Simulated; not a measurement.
Run report: Ti32O, single-point calculation (part 1 of 2)

- system: Ti32O (defect cell, 33 atoms in the cell)
- method: DFT, PBE, plane waves, PAW, no spin polarisation

The structure derives from an entry of the Crystallography Open Database. Figures and captions count atoms from 1; the log counts them from 0 in places.

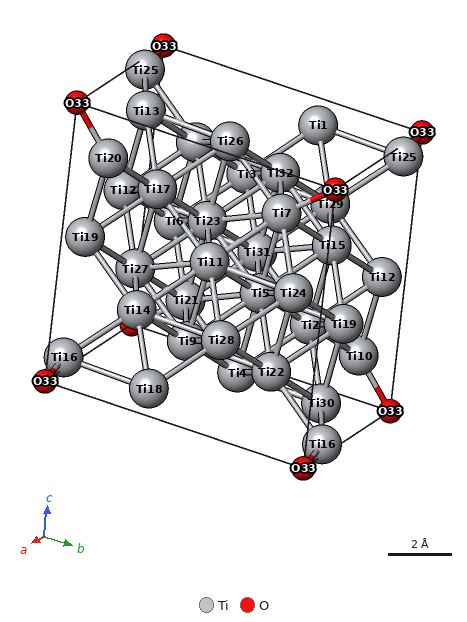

**Figure 1.** The input geometry (ball-and-stick view of the cell of the calculation, seen slightly off an axis; atoms are numbered from 1 in the order of the input). An atom can appear more than once, as a periodic image.

The input:
```yaml
crystal:
  lattice:
    - [5.8769161225, 5.089558658, -4.6506340141]
    - [-5.8769161225, -5.089558658, -4.6506340141]
    - [-5.8769161225, 5.089558658, 4.6506340141]
  atoms:
    - { symbol: Ti, position: [0.0396138516, 0.6215949445, 0.9155774837] }
    - { symbol: Ti, position: [0.2914364735, 0.7504044826, 0.2922731946] }
    - { symbol: Ti, position: [0.0394956402, 0.3746764223, 0.6648192179] }
    - { symbol: Ti, position: [0.2900990292, 0.5002042553, 0.0423596695] }
    - { symbol: Ti, position: [0.5414143022, 0.6249276085, 0.4178104441] }
    - { symbol: Ti, position: [0.0396138516, 0.1240363679, 0.418018907] }
    - { symbol: Ti, position: [0.7871823596, 0.7459558583, 0.7915346394] }
    - { symbol: Ti, position: [0.2900990292, 0.2477393597, 0.7898947739] }
    - { symbol: Ti, position: [0.5422329856, 0.3745083725, 0.1677246131] }
    - { symbol: Ti, position: [0.0373069781, 0.8703466087, 0.1669603694] }
    - { symbol: Ti, position: [0.790751804, 0.5000207133, 0.5416633547] }
    - { symbol: Ti, position: [0.2914364735, 0.9991632789, 0.5410319909] }
    - { symbol: Ti, position: [0.5414143022, 0.1236038581, 0.9164866937] }
    - { symbol: Ti, position: [0.790751804, 0.2490884493, 0.2907310907] }
    - { symbol: Ti, position: [0.5377320567, 0.8723341869, 0.6653978698] }
    - { symbol: Ti, position: [0.7871823596, -0.0043522798, 0.0412265012] }
    - { symbol: Ti, position: [0.7085635265, 0.2495955174, 0.7077268054] }
    - { symbol: Ti, position: [0.9603861484, 0.3784050555, 0.0844225163] }
    - { symbol: Ti, position: [0.7085635265, 0.0008367211, 0.4589680091] }
    - { symbol: Ti, position: [0.9626930219, 0.1296533913, 0.8330396306] }
    - { symbol: Ti, position: [0.2128176404, 0.2540441417, 0.2084653606] }
    - { symbol: Ti, position: [0.7099009708, 0.7522606403, 0.2101052261] }
    - { symbol: Ti, position: [0.4585856978, 0.3750723915, 0.5821895559] }
    - { symbol: Ti, position: [0.9603861484, 0.8759636321, 0.581981093] }
    - { symbol: Ti, position: [0.2128176404, 0.0043522798, 0.9587734988] }
    - { symbol: Ti, position: [0.7099009708, 0.4997957447, 0.9576403305] }
    - { symbol: Ti, position: [0.4622679433, 0.1276658131, 0.3346021302] }
    - { symbol: Ti, position: [0.9605043598, 0.6253235777, 0.3351807821] }
    - { symbol: Ti, position: [0.209248196, 0.7509115507, 0.7092689093] }
    - { symbol: Ti, position: [0.4585856978, 0.8763961419, 0.0835133063] }
    - { symbol: Ti, position: [0.209248196, 0.4999792867, 0.4583366453] }
    - { symbol: Ti, position: [0.4577670144, 0.6254916275, 0.8322753869] }
    - { symbol: O, position: [0.0, 0.0, 0.0] }
basis:
  ecutwfc: 420
  xc_grid: 2
kpoints:
  mp_grid: { grid: [4, 4, 4], shift: [0.5, 0.5, 0.5] }
hamiltonian:
  xc: pbe
scf:
  occupations: { method: cold, width: 0.01 }
  convergence: { dr2_threshold: 1.0e-09 }
output:
  forces: true
  eigenvalues: true
```

Run as:
```bash
dft run input.yaml --threads 4 --pin off --max-ram 10240MiB --backend cpu --events-out ev --progress --plain --runs-dir out
```

Output:
```
Engine: dft, x86_64-unknown-linux-gnu
Pseudopotentials: kind: paw
Pseudopotential: Ti, paw, valence charge 12, recommended cutoff 420 eV (normal), Ti.paw
Pseudopotential: O, paw, valence charge 6, recommended cutoff 420 eV (normal), O.paw
Functional definition: PBE
  parameter kappa = 0.804
  parameter beta = 0.06672455060314922
  exchange = pbe_x(kappa = kappa, mu = beta*pi^2/3)
  correlation = pbe_c(beta = beta)
Crystal: 33 atoms, lattice volume = 556.419 Å³
Basis set: ecut = 420 eV, 10845 PW (Γ), exchange–correlation on 128×128×128 points (8 copies of the dense FFT grid, shifted against one another)
Bands: 234, of which v1, the nominal top of the filled ones, is band 195 counted from 1 (194 counted from 0)
Symmetry: 4 space group operations
Space group: C2/m (ITA 12), of the structure as read, at distance tolerance 8.2e-5 Å
k-points: 22 of 64
Non-local potential: Ti, projectors of the file, l = 0: 3, l = 1: 2, l = 2: 3, l = 3: 1
Non-local potential: O, projectors of the file, l = 0: 2, l = 1: 2, l = 2: 1
PAW form: soft (Blöchl's): semilocal exchange-correlation on the pseudo side does not see the compensation charge
PAW one-centre angular grid: Ti, 590 points (default); XC on 64 Gauss nodes
PAW one-centre angular grid: O, 110 points (default); XC on 64 Gauss nodes
Initial density: superposition of atomic densities (neutral atoms: chi_scale 0, normalization atom), corrected by the library's trained network
Initial wavefunctions: pseudopotential atomic-orbital guess
Functional: x = pbe(κ = 0.804, μ = 0.2195149727645171), c = pbe(β = 0.06672455060314922)
SCF iter   1: F=—  HF=-80559.906867 eV  |F-HF|=—  |Δ(HF+E_count)|=         —  Δρ=8.23e-3  dr2=1.13e0  ethr=1.77e-3  ⟨swp⟩=8.4  Hψ=22091  notcnv=0  defer=41
preconditioner: auto → Kerker (q_TF=auto, 2.571 Å⁻¹)  [metal: Δε(μ)=0.009 eV  Ē_g=2.600 eV  σ=0.010 eV  W_gap=0.38  n_scr=158 (ndim 8)  ℏωp=18.1 eV  f_vac=0.000  D(μ)=29.57/eV (n_scr^D=288)]
SCF iter   2: F=—  HF=-80559.853263 eV  |F-HF|=—  |Δ(HF+E_count)|=   5.36e-2  S|Δr|=    0.00e0  Δρ=3.44e-3  dr2=1.98e-1  ethr=2.91e-4  ⟨swp⟩=2.0  Hψ=6211  notcnv=0  defer=575
SCF iter   3: F=—  HF=-80559.844075 eV  |F-HF|=—  |Δ(HF+E_count)|=   9.19e-3  S|Δr|=    0.00e0  Δρ=8.30e-4  dr2=5.19e-3  ethr=5.08e-5  ⟨swp⟩=2.0  Hψ=5726  notcnv=0  defer=580
SCF iter   4: F=—  HF=-80559.843740 eV  |F-HF|=—  |Δ(HF+E_count)|=   3.34e-4  S|Δr|=    0.00e0  Δρ=2.71e-4  dr2=5.58e-4  ethr=1.33e-6  ⟨swp⟩=3.1  Hψ=6371  notcnv=0  defer=404
automatic band count: iteration 4 solves 226 bands in place of 234: the levels show a gap, and the empty bands left out lie too high to hold charge; the band table lists the bands solved (type scf.n_extra_bands for more)
SCF iter   5: F=—  HF=-80559.843664 eV  |F-HF|=—  |Δ(HF+E_count)|=   7.66e-5  S|Δr|=    0.00e0  Δρ=1.06e-4  dr2=7.06e-5  ethr=1.43e-7  ⟨swp⟩=2.0  Hψ=6044  notcnv=0  defer=404
SCF iter   6: F=—  HF=-80559.843625 eV  |F-HF|=—  |Δ(HF+E_count)|=   3.82e-5  S|Δr|=    0.00e0  Δρ=3.42e-5  dr2=4.93e-6  ethr=1.81e-8  ⟨swp⟩=2.0  Hψ=6011  notcnv=0  defer=404
SCF iter   7: F=—  HF=-80559.843653 eV  |F-HF|=—  |Δ(HF+E_count)|=   2.71e-5  S|Δr|=    0.00e0  Δρ=8.07e-6  dr2=5.00e-7  ethr=1.26e-9  ⟨swp⟩=2.0  Hψ=6447  notcnv=0  defer=404
SCF iter   8: F=—  HF=-80559.843653 eV  |F-HF|=—  |Δ(HF+E_count)|=   4.78e-8  S|Δr|=    0.00e0  Δρ=2.06e-6  dr2=3.30e-8  ethr=1.28e-10  ⟨swp⟩=2.0  Hψ=6044  notcnv=0  defer=404
SCF iter   9: F=—  HF=-80559.843653 eV  |F-HF|=—  |Δ(HF+E_count)|=   2.20e-9  S|Δr|=    0.00e0  Δρ=5.26e-7  dr2=2.69e-9  ethr=8.47e-12  ⟨swp⟩=2.0  Hψ=6044  notcnv=0  defer=404
SCF iter  10: F=-80559.843653 eV  HF=-80559.843653 eV  |F-HF|=3.06e-10  |Δ(HF+E_count)|=  1.16e-10  S|Δr|=    0.00e0  Δρ=1.66e-7  dr2=3.87e-10  ethr=1.00e-12  ⟨swp⟩=9.1  Hψ=17407  notcnv=0
SCF 1 converged in 10 iterations: F = -80559.843653 eV  dr2 = 3.87e-10
  greatest PAW one-centre occupation: 0.999 electrons in one spin orbital (limit 2), on the Ti atom at site 29 (counted from 0), in its partial waves of l = 0
```

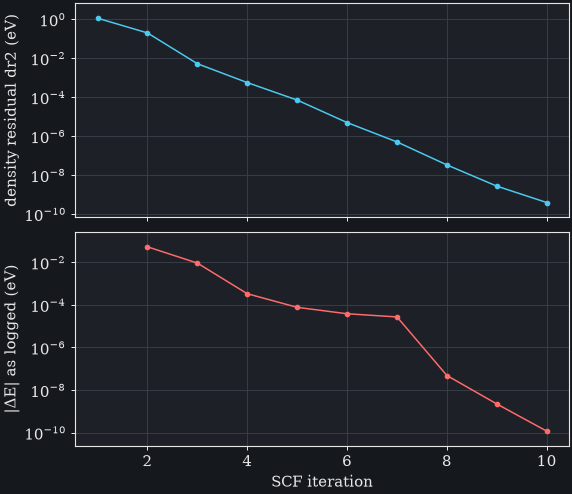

**Figure 2.** Convergence of the self-consistent field: density residual dr2 and size of the energy change against the SCF iteration. The residual falls at every step.

```
SCF converged after 10 iterations
Stability not checked: this state was not tested for a lower state beside it, because cold or Methfessel-Paxton smearing, or corrected tetrahedra, fill the levels in a way that the test cannot read (fill_not_monotonic; see scf.lower_state_search)
Free energy (F): -80559.843653 eV
Harris-Foulkes:  -80559.843653 eV  (|F-HF|=3.06e-10)
Internal energy: -80559.843903 eV  (E = F + TS)
E sigma→0 (E₀):  -80559.843736 eV
Entropy (-TS):   0.000250 eV (0.008 meV/atom)
Fermi energy:    13.519553 eV
Step filling:    the computed levels leave a gap of 0.0092 eV = 0.9 smearing widths at the electron count; against every level under it full and every level over it empty, smearing changes F+E_penalty+E_count by +0.277 meV and its σ→0 estimate by +0.193 meV
--- Per-component energies (eV) ---
  E_band       = -4987.258213
  E_kinetic    = 8896.730551
  E_local      = -26328.204592  (includes V_loc(G=0)·N_el)
  E_nonlocal   = 302.744628
  E_hartree    = 10821.692977
  E_xc         = -3195.738556
  E_vxc        = -4000.354866  (∫ρ·V_xc dr)
  E_paw        = -33679.500073  (= ΣΔE_a)
  E_vpaw       = -5501.565470  (= ΣTr[D̂ρ^β])
  E_aug_tail   = 0.006099  (compensation charges beyond the density's cutoff)
  E_ewald      = -37377.574937
  E_smearing   = 0.000250  (= −TS)
  E_closure    = 0.000000  (closes the sum)
  Σ components = -80559.843653   (vs F -80559.843653, Δ=0.00e0)
--- Forces (eV/Å), atoms counted from 1 ---
  atom   1  Ti    -0.01005097    -0.00282597     0.00670884
  atom   2  Ti     0.00533199    -0.00681912     0.01170963
  atom   3  Ti     0.00000000     0.00795462     0.02318134
  atom   4  Ti    -0.00095032    -0.00118799     0.02457852
  atom   5  Ti     0.00221292     0.00031853     0.01433777
  atom   6  Ti     0.01005097    -0.00282597     0.00670884
  atom   7  Ti     0.01112584     0.00481612     0.00695039
  atom   8  Ti     0.00095032    -0.00118799     0.02457852
  atom   9  Ti     0.00000000    -0.01759448     0.01818294
  atom  10  Ti     0.00000000     0.01685297     0.01228267
  atom  11  Ti    -0.01747267     0.01102173     0.01077855
  atom  12  Ti    -0.00533199    -0.00681912     0.01170963
  atom  13  Ti    -0.00221292     0.00031853     0.01433777
  atom  14  Ti     0.01747267     0.01102173     0.01077855
  atom  15  Ti     0.00000000     0.00902392    -0.00077558
  atom  16  Ti    -0.01112584     0.00481612     0.00695039
  atom  17  Ti    -0.00533199     0.00681912    -0.01170963
  atom  18  Ti     0.01005097     0.00282597    -0.00670884
  atom  19  Ti     0.00533199     0.00681912    -0.01170963
  atom  20  Ti     0.00000000    -0.01685297    -0.01228267
  atom  21  Ti    -0.01112584    -0.00481612    -0.00695039
  atom  22  Ti    -0.00095032     0.00118799    -0.02457852
  atom  23  Ti    -0.00221292    -0.00031853    -0.01433777
  atom  24  Ti    -0.01005097     0.00282597    -0.00670884
  atom  25  Ti     0.01112584    -0.00481612    -0.00695039
  atom  26  Ti     0.00095032     0.00118799    -0.02457852
  atom  27  Ti     0.00000000    -0.00902392     0.00077558
  atom  28  Ti     0.00000000    -0.00795462    -0.02318134
  atom  29  Ti    -0.01747267    -0.01102173    -0.01077855
  atom  30  Ti     0.00221292    -0.00031853    -0.01433777
  atom  31  Ti     0.01747267    -0.01102173    -0.01077855
  atom  32  Ti     0.00000000     0.01759448    -0.01818294
  atom  33  O      0.00000000     0.00000000     0.00000000
  max |Σ_I F_I| component: 4.16e-17 eV/Å
--- Band table (eV; the first three rows and the last of 22) ---
  k-point 0: bands = ["-43.3229", "-43.2788", "-43.2773", "-43.2674", "-43.2517", "-43.2471", "-43.2386", "-43.2233", "-43.2170", "-43.2009", "-43.1998", "-43.1910", "-43.1874", "-43.1823", "-43.1809", "-43.1723", "-43.1693", "-43.1660", "-43.1632", "-43.1606", "-43.1580", "-43.1528", "-43.1507", "-43.1486", "-43.1468", "-43.1447", "-43.1418", "-43.1393", "-43.1346", "-43.1331", "-43.1315", "-43.1291", "-19.9872", "-19.8537", "-19.8297", "-19.8064", "-19.7933", "-19.7827", "-19.7743", "-19.7637",
      "-19.7445", "-19.7418", "-19.7362", "-19.7293", "-19.7244", "-19.7166", "-19.7141", "-19.7085", "-19.7079", "-19.6965", "-19.6957", "-19.6921", "-19.6606", "-19.6548", "-19.6492", "-19.6415", "-19.6302", "-19.6066", "-19.5919", "-19.5808", "-19.5799", "-19.5668", "-19.5546", "-19.5489", "-19.5347", "-19.5334", "-19.5299", "-19.5154", "-19.5064", "-19.4989", "-19.4902", "-19.4823", "-19.4793", "-19.4685", "-19.4498", "-19.4461", "-19.4393", "-19.4327", "-19.4257", "-19.4203",
      "-19.4146", "-19.4102", "-19.4049", "-19.3931", "-19.3868", "-19.3781", "-19.3702", "-19.3647", "-19.3616", "-19.3592", "-19.3535", "-19.3490", "-19.3428", "-19.3424", "-19.3351", "-19.3312", "-19.3275", "-19.3266", "-19.3225", "-19.3156", "-19.3093", "-19.3076", "-19.3032", "-19.3006", "-19.2975", "-19.2941", "-19.2917", "-19.2898", "-19.2881", "-19.2823", "-19.2812", "-19.2781", "-19.2754", "-19.2735", "-19.2700", "-19.2620", "-19.2564", "-19.2532", "-19.2527", "-19.2512",
      "-19.2434", "-19.2358", "-19.2267", "-19.2234", "-19.2188", "-19.2144", "-19.1881", "-19.1718", "-7.2390", "6.3018", "6.3125", "6.3560", "7.7791", "9.1236", "9.2614", "9.4946", "10.0184", "10.1566", "10.3408", "10.4644", "10.6121", "10.6974", "10.7707", "10.8875", "10.9789", "10.9912", "11.0636", "11.0832", "11.2376", "11.2891", "11.3344", "11.3783", "11.4496", "11.5753", "11.6448", "11.7510", "11.8056", "11.8146", "11.8696", "11.9073",
      "11.9432", "11.9619", "11.9841", "12.0161", "12.0461", "12.0622", "12.0803", "12.1323", "12.2641", "12.3225", "12.4750", "12.4864", "12.5023", "12.5150", "12.5448", "12.5809", "12.5892", "12.6018", "12.6145", "12.6590", "12.7372", "12.7856", "12.8093", "12.8571", "12.8783", "12.8890", "12.9216", "13.0232", "13.0438", "13.1113", "13.1498", "13.3044", "13.4201", "13.4540", "13.4760", "13.5124", "13.6095", "13.6939", "13.7221", "13.7285",
      "13.8036", "13.8092", "13.8255", "13.8320", "13.8624", "13.9176", "13.9352", "13.9509", "14.0190", "14.0532", "14.0884", "14.1117", "14.1326", "14.2137", "14.2284", "14.2479", "14.2655", "14.2988", "14.3087", "14.3376", "14.3480", "14.3724", "14.3995", "14.4286", "14.4623", "14.4851"]
```

The run behind this (33 atoms in its input) took 35 s on 4 threads of Intel Xeon 6975P-C (Granite Rapids), with a peak memory of 4 GiB. The host was shared with other jobs. The program was a development build.
